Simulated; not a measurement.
# The substitutional impurity Mg_Zn in ZnS (F-43m) at charge 0, part 2 of 2

One charge state (0) of a substitutional impurity in ZnS (F-43m), run in a cell of 54 host atoms with 1 Zn taken out and 1 Mg put in.

Plane-wave PAW DFT, r2SCAN; relaxation and single points of a defect supercell.

So far: The structure; Relaxing the atoms, r2SCAN.

**3. Levels and charges at this geometry**

Level of this step: plane-wave PAW DFT, r2SCAN; single point of a neutral defect supercell on the structure relaxed with r2SCAN; PAW set soft_1.

The relaxed structure is kept and the sampling changed to a 2×2×2 shifted mesh. This run also reports how far each state near the gap is spread.

The sampling is now a 2×2×2 shifted mesh.

File q0.point/input.yaml:

```yaml
crystal:
  checkpoint: "../q0.relax.run"
  host: checkpoint
basis:
  ecutwfc: 500
  xc_grid: 2
hamiltonian:
  xc: r2scan
  pseudopotentials: { kind: paw, paw: { folder: soft_1 } }
kpoints:
  mp_grid: { grid: [2, 2, 2], shift: [0.5, 0.5, 0.5] }
scf:
  occupations: { method: fermi_dirac, width: 0.01 }
  max_iter: 80
output:
  forces: true
  eigenvalues: true
  charged_corrections:
    epsilon: 6.09
    static_epsilon: 9.21
    defect_position: [0.666667, 0.333333, 0.666667]
  eigenstates: { localisation: true }
  populations: true
  band_densities: [{ bands: [v1, v1] }, { bands: [c1, c1] }]
  write_density: true
  write_potential: true
  volumetric_format: npy
checkpoint:
  read: "../q0.relax.run"
  write: "../q0.point.run"
  compress: false
  write_wavefunctions: false
  write_every: 100000
```

Launch:

```
$ dft run input.yaml --threads 4 --pin off --max-ram 15073MiB --backend cpu --events-out ev --progress --plain --runs-dir out
```

Numbers of over 12 decimals in the logs are rounded to 6 here.

The log of the run:

```text
[...]
crystal.checkpoint: the structure is that of <dir>, a `relax` run, at its step 5: its result, under r2scan at a charge of 0 e; 54 atoms read, 0 with a starting moment; crystal.structure_sha256 for this input is
[...]
Crystal: 54 atoms, lattice volume = 1057.178 Å³
Basis set: ecut = 500 eV, 26813 PW (Γ), exchange–correlation on 180×180×180 points (8 copies of the dense FFT grid, shifted against one another)
Bands: 296, of which v1, the nominal top of the filled ones, is band 242 counted from 1 (241 counted from 0)
Symmetry: 1 space group operations
[...]
k-points: 4 of 8 (time reversal used)
[...]
Stability of the state it starts from, as read at its close in the unpolarized treatment: not read negative (Ritz values of 1 − χ₀K, real part plus size of imaginary part, from 0.98 to 1.1, by its mixing steps under no symmetry)
[...]
SCF iter   7: F=-112905.144015 eV  HF=-112905.144015 eV  |F-HF|=4.89e-9  |Δ(HF+E_count)|=   7.96e-7  Δρ=2.21e-6  dr2=3.85e-8  dr2_τ=3.97e-9  ethr=2.07e-11  ⟨swp⟩=19.5  Hψ=13145  notcnv=0
SCF 1 converged in 7 iterations: F = -112905.144015 eV  dr2 = 3.85e-8
[...]
SCF converged after 7 iterations
Free energy (F): -112905.144015 eV
[...]
Internal energy: -112905.144015 eV  (E = F + TS)
E sigma→0 (E₀):  -112905.144015 eV
Fermi energy:    7.117964 eV
[...]
--- Forces (eV/Å), atoms counted from 1 ---
  atom   1  Zn     0.02594353     0.02315647     0.02637722
  atom   2  S     -0.02886010    -0.01398437    -0.03139927
  [... 19 atoms left out ...]
  atom  22  S     -0.01120346    -0.01206450    -0.01271868
  [... 1 atom left out ...]
  atom  24  S     -0.01712388    -0.01579387    -0.00938057
  [... 3 atoms left out ...]
  atom  28  S     -0.01721313    -0.00656531    -0.01987014
  atom  29  Zn     0.02457421     0.02678677     0.02292131
  [... 10 atoms left out ...]
  atom  40  S     -0.01327816    -0.01895325    -0.01745048
  atom  41  Zn     0.02285250     0.03192243     0.02707619
  [... 1 atom left out ...]
  atom  43  Zn     0.02476102     0.01994264     0.02554680
  [... 1 atom left out ...]
  atom  45  Zn     0.02679316     0.02766662     0.03013500
  [... 1 atom left out ...]
  atom  47  Mg    -0.00288791    -0.00433241    -0.00279110
  [... 5 atoms left out ...]
  atom  53  Zn     0.02250122     0.02913927     0.02332065
  [... 1 atom left out ...]
  max |Σ_I F_I| component: 4.13e-4 eV/Å
--- Band table (eV) ---
[...]
[... further k-points left out ...]
--- Löwdin populations: 54 sites ---
  site symbol       q [e]
     0     Zn     10.6754
     1      S      7.1353
  [... 19 atoms left out ...]
    21      S      7.1884
  [... 1 atom left out ...]
    23      S      7.1878
  [... 3 atoms left out ...]
    27      S      7.1877
    28     Zn     10.6737
  [... 10 atoms left out ...]
    39      S      7.1878
    40     Zn     10.6737
  [... 1 atom left out ...]
    42     Zn     10.6739
  [... 1 atom left out ...]
    44     Zn     10.6737
  [... 1 atom left out ...]
    46     Mg      8.5593
  [... 5 atoms left out ...]
    52     Zn     10.6739
  [... 1 atom left out ...]
  spilling = 0.010433 (of n_electrons = 484.000000)
--- Band densities, each state counted as filled ---
  window                                       electrons  max residual (eV)  cut levels
  bands: [v1, v1]                               2.000000             3.2e-9           1
  bands: [c1, c1]                               2.000000             1.6e-4           0
```

It took 3.3 min on 4 threads of Arm Neoverse V1, shared host; peak memory 7.1 GiB; 12 min of CPU time.

Under r2SCAN at a 2×2×2 shifted mesh the largest force component on this structure is 0.03 eV/Å.

States next to the filling edge at the first k-point, on the run's own zero (eigenstates.tsv). The participation number counts the atoms that a state is spread over, of 54; bands count from 0.

| spin | band | energy (eV) | occupation | participation | largest share on | share |
| --- | --- | --- | --- | --- | --- | --- |
| both | 236 | 4.874 | 2.00 | 37.2 | S26 | 0.04 |
| both | 237 | 4.996 | 2.00 | 45.7 | S14 | 0.03 |
| both | 238 | 5.077 | 2.00 | 42.5 | S2 | 0.03 |
| both | 239 | 5.077 | 2.00 | 42.5 | S54 | 0.03 |
| both | 240 | 5.487 | 2.00 | 41.5 | S8 | 0.03 |
| both | 241 | 5.487 | 2.00 | 41.5 | S50 | 0.03 |
| both | 242 | 8.742 | 0.00 | 52.5 | Zn19 | 0.02 |
| both | 243 | 9.466 | 0.00 | 50.1 | Zn29 | 0.02 |
| both | 244 | 9.630 | 0.00 | 46.4 | Zn21 | 0.04 |
| both | 245 | 9.782 | 0.00 | 51.2 | Zn13 | 0.03 |
| both | 246 | 9.787 | 0.00 | 51.0 | Zn39 | 0.03 |

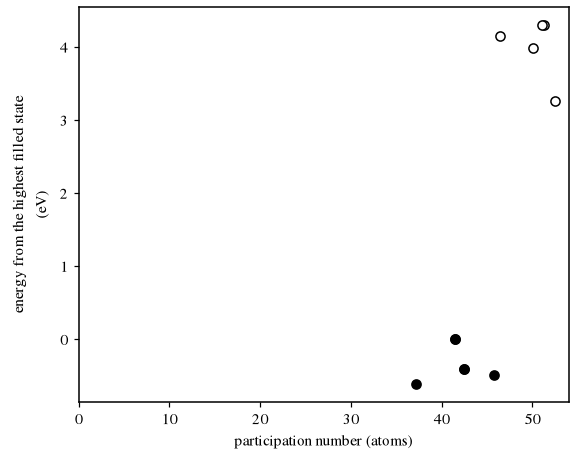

States next to the filling edge at the first k-point: energy against spread. Filled marks are occupied, open marks empty.

Under r2SCAN at the first k-point of a 2×2×2 shifted mesh, the highest filled state is spread over 41 of 54 atoms, and the lowest empty one, 3.25 eV above it, is spread over 53 of 54 atoms.

Valence electrons by atom (Löwdin), nearest atoms first, with the excess over far atoms of the same element, which can also hold differences between inequivalent host sites (the log counts sites from 0):

| atom | distance from the centre (Å) | electrons | excess |
| --- | --- | --- | --- |
| Mg47 | 0.01 | 8.559 | - |
| S22 | 2.40 | 7.188 | 0.053 |
| S28 | 2.41 | 7.188 | 0.052 |
| S40 | 2.41 | 7.188 | 0.053 |
| S24 | 2.41 | 7.188 | 0.053 |
| Zn53 | 3.83 | 10.674 | -0.001 |
| Zn29 | 3.83 | 10.674 | -0.001 |
| Zn45 | 3.83 | 10.674 | -0.001 |

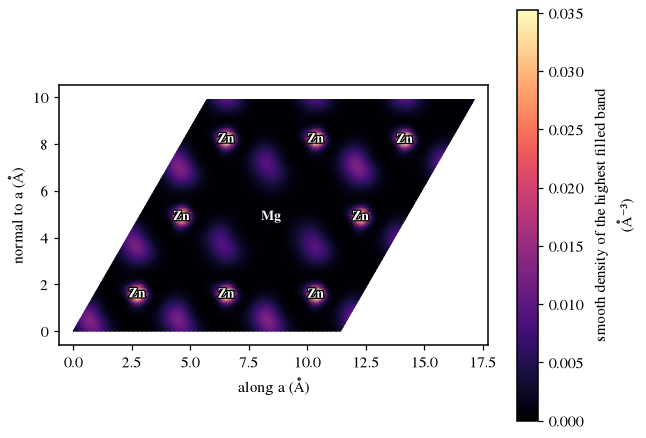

Smooth density of the highest filled band in the ac plane at fractional y = 0.333, through the centre, with atoms of Zn and Mg within 0.45 Å of it.

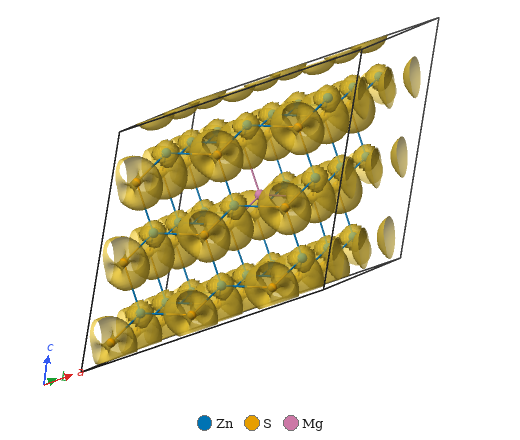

Surface of smooth density of the highest filled band = 0.0038 Å⁻³, which holds about 70 % of the integral of its size.

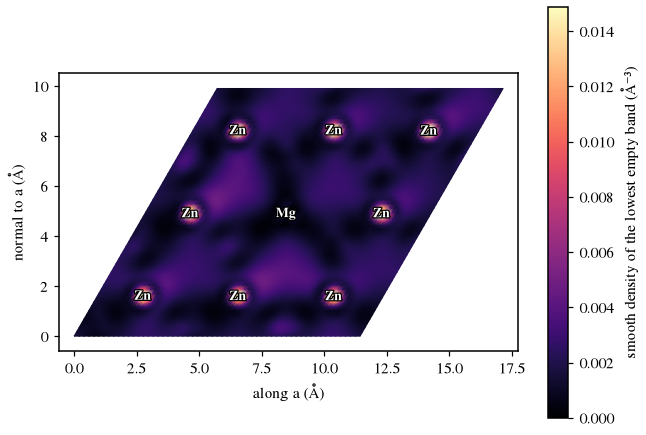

Smooth density of the lowest empty band in the ac plane at fractional y = 0.333, through the centre, with atoms of Zn and Mg within 0.45 Å of it.

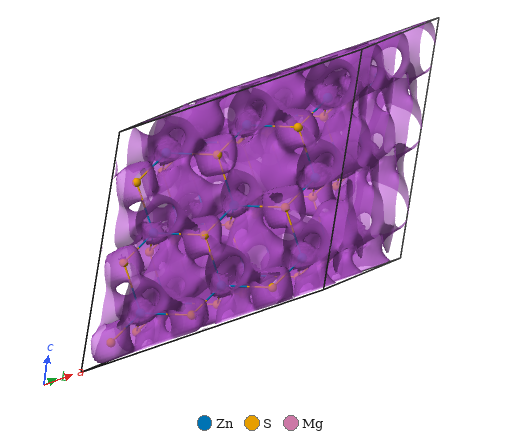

Surface of smooth density of the lowest empty band = 0.0018 Å⁻³, which holds about 70 % of the integral of its size.

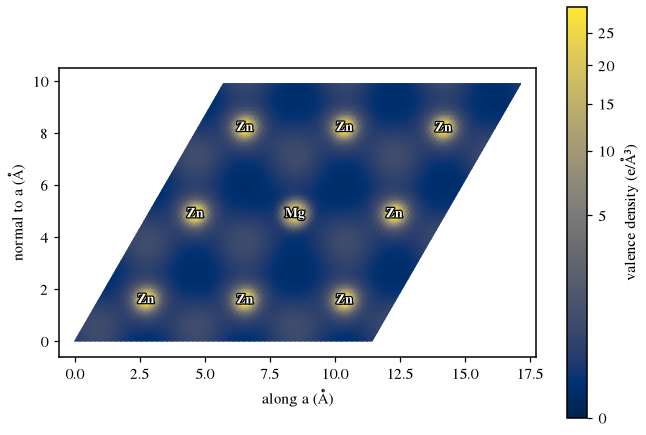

Valence density in the ac plane at fractional y = 0.333, through the centre, with atoms of Zn and Mg within 0.45 Å of it. It is the smooth field of the valence electrons, not physical close to the nuclei. The colour scale is stretched toward low values.

**4. Outcome**

```
charge                                                                 : 0
total moment                                                           : none, the run has no spin polarisation
energy gained in the first finished relaxation of this state as set up : 0.70 eV, from the randomly displaced start
largest displacement from the ideal sites                              : 0.08 Å
neighbours of Mg47                                                     : S 2.41, S 2.41, S 2.41, S 2.41, Zn 3.82, Zn 3.82, Zn 3.82, Zn 3.83, Zn 3.83, Zn 3.83, Zn 3.83, Zn 3.83, Zn 3.83, Zn 3.84 Å
move of Mg47 off its site                                              : 0.01 Å
highest filled state at the first k-point                              : spread over 41 of 54 atoms
lowest empty state at the first k-point                                : 3.25 eV above it, spread over 53 of 54 atoms
```

In words: At charge 0 the cell relaxes by 0.70 eV from its start (a figure that depends in part on that start) in its first finished relaxation; after the last one (r2SCAN) atoms stand up to 0.08 Å from the ideal sites; at the first k-point the highest filled state is spread over 41 of 54 atoms and the lowest empty one lies 3.25 eV above it. place-levels (r2SCAN) holds charge 0 at 0 μB, and puts (+1/0) at 0.00 eV (with band filling) and (0/−1) at 2.71 eV (with band filling) above the valence top, with a gap of 2.70 eV. The energy fell by 0.699 eV from the randomly displaced start; against the sites as typed, S40 ends farthest off, by 0.08 Å. What this leaves open: r2SCAN makes the gap too small and tends to spread out bound carriers.

[Logs are printed without paths, hosts, clocks, repeated set-up lines and the standing remarks that a program may print on its own settings, such as how far it seeks lower states.]

[Hosts, paths, dates, database ids (printed as entryN), source tags and the programs' standing remarks are cut or masked in the printed files.]

[A defect's name tells the site on which it was built; relaxed atoms can leave that site.]

[For some hosts the program warned that the k-mesh of the response run may be too coarse for force constants and the static dielectric constant; such warnings are not shown here.]
